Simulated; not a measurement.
In doubt: the program warns that the response may not be converged on this k-mesh (in some of the runs), which bears on dielectric and field responses.

The crystal is CsGeBr3 (R3m).

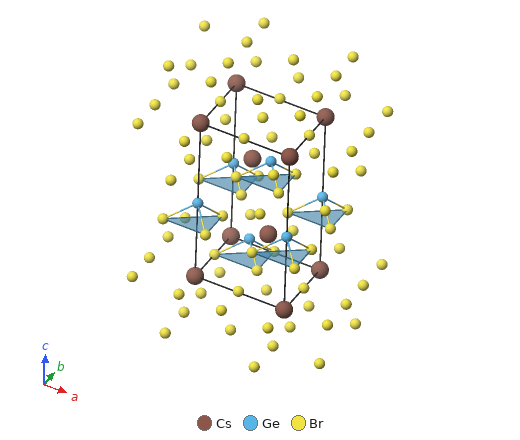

The structure (caesium brown, germanium blue, bromine yellow). Some periodic images of atoms are drawn too.

```xyz
5
Lattice="3.9693 2.2917 3.3350 -3.9693 2.2917 3.3350 0.0000 -4.5833 3.3350" Properties=species:S:1:pos:R:3 pbc="T T T"
Cs    0.0000    0.0000    0.0130
Ge    0.0000    0.0000    4.7732
Br   -1.8926   -1.0927    3.4671
Br    0.0000    2.1854    3.4671
Br    1.8926   -1.0927    3.4671
```

The cell and positions are those that the Materials Project relaxed with its own functionals (PBE, PBE+U or r2SCAN), kept fixed. At the settings of the band run the largest force is still 0.17 eV/Å. Spin-orbit coupling is left out unless a run names it. PAW set soft_2, made with PBE.

Gaps computed with an electronic-structure code without a self-energy: LDA 1.12 eV, PBE 1.21 eV, PBE+SOC 1.17 eV, r2SCAN 1.49 eV, PBE0 2.46 eV and DDH-PBE0 2.22 eV. The mean ε∞ by PBE perturbation theory is 4.89.

Q: Estimate the G0W0@PBE gap with 4×4×4 mesh, 998 empty bands, screening to 180 eV, default PAW files.

About 2.27 eV: on its mesh the run moves the gap from 1.21 eV by +1.06 eV. Among the scalar-relativistic levels given, DDH-PBE0 is nearest (−0.05 eV). One-shot corrections scale roughly with one over ε∞, here 0.20. Spin-orbit coupling is not in that value; its −0.04 eV at the PBE level would bring it to about 2.23 eV. Bands and cutoff are finite, so the gap is not at the basis limit. The miss can reach some tenths of an eV and take either sign; the mesh is an error of its own. The many-body steps are scalar-relativistic: spin-orbit coupling is not in them.

Wall times in the study that this comes from, which may hold more runs than are used here (CsGeBr3, 5 atoms, k-mesh 4×4×4), all on 1 × NVIDIA H100 80GB HBM3 (shared by up to 3 runs) with 3 threads of AMD EPYC 7R13 (Zen 3), shared host:

| run | level | cutoff | empty bands | screening cutoff | frequencies | wall time |
| --- | --- | --- | --- | --- | --- | --- |
| SCF and bands | PBE | 420 eV | – | – | – | 11 s |
| G0W0 | PBE | 420 eV | 998 | 180 eV | contour deformation | 59 s |
| SCF and bands | r2SCAN | 500 eV | – | – | – | 5.7 s |
| SCF and bands | PBE, spin-orbit | 420 eV | – | – | – | 4.5 s |
| dielectric response | PBE | 420 eV | – | – | – | 24 s |
| SCF and bands | PBE0 | 420 eV | – | – | – | 34 s |
| SCF and bands | LDA | 420 eV | – | – | – | 3.3 s |
| SCF and bands | dielectric-dependent PBE0 | 420 eV | – | – | – | 57 s |

[Paths, hosts, dates, memory and timing lines, banners, echoed tables and standing remarks are left out of the program output.]

[Logs are printed without paths, hosts, clocks, repeated set-up lines and the standing remarks that a program may print on its own settings, such as how far it seeks lower states.]

[Runs of the session that timed out or met a known fault of the program may be left out.]

[Cells called generated may have been cut or substituted from an entry of the Crystallography Open Database or the Materials Project.]

[Hosts, paths, dates, database ids (printed as entryN), source tags and the programs' standing remarks are cut or masked in the printed files.]
